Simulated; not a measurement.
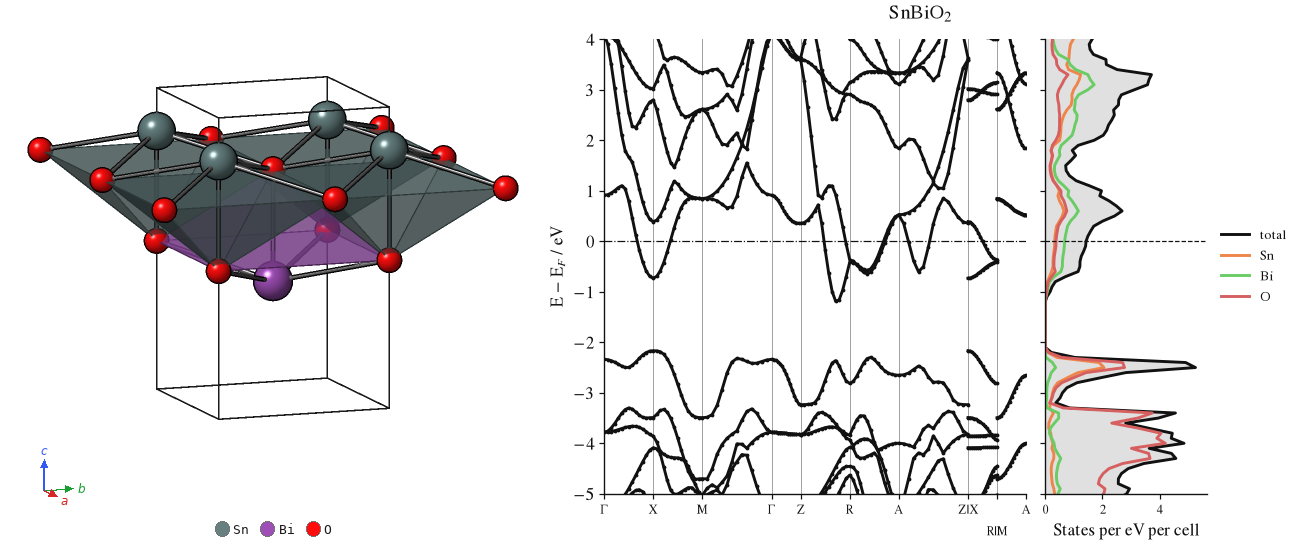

Band structure and density of states, beside the structure. Energies are counted from the Fermi level. The partial curves are projected on Löwdin-orthogonalised atomic shells.

System: SnBiO₂, space group P4mm, 4 atoms in the cell; a = 3.52 Å, b = 3.52 Å, c = 5.93 Å, α = 90.00°, β = 90.00°, γ = 90.00°.

Method: DFT PBE, scalar-relativistic, plane waves, PAW, no spin polarisation, 14×14×8 k mesh, Gaussian smearing of 0.1 eV.

Q: Metal, semiconductor or insulator?

A: A metal: 2 bands cross the Fermi level along this path.

Q: On which lines of the path do bands cross the Fermi level?

A: Bands cross the Fermi level on Γ–X, X–M, Z–R, R–A, A–Z and X–R, and not on M–Γ, Γ–Z and M–A.

The structure is an invented one, so it need not be a known or stable phase. The electron count is odd and the run has no spin polarisation, so a magnetic state may lie lower. Spin-orbit coupling is left out, which matters for Bi.

The PBE single point behind this (4 atoms in its input) took 63 s of wall time on one thread of Intel Xeon 6975P-C (Granite Rapids), with a peak memory of 0.72 GiB. The host was shared, so the time is rough. The program was a development build.
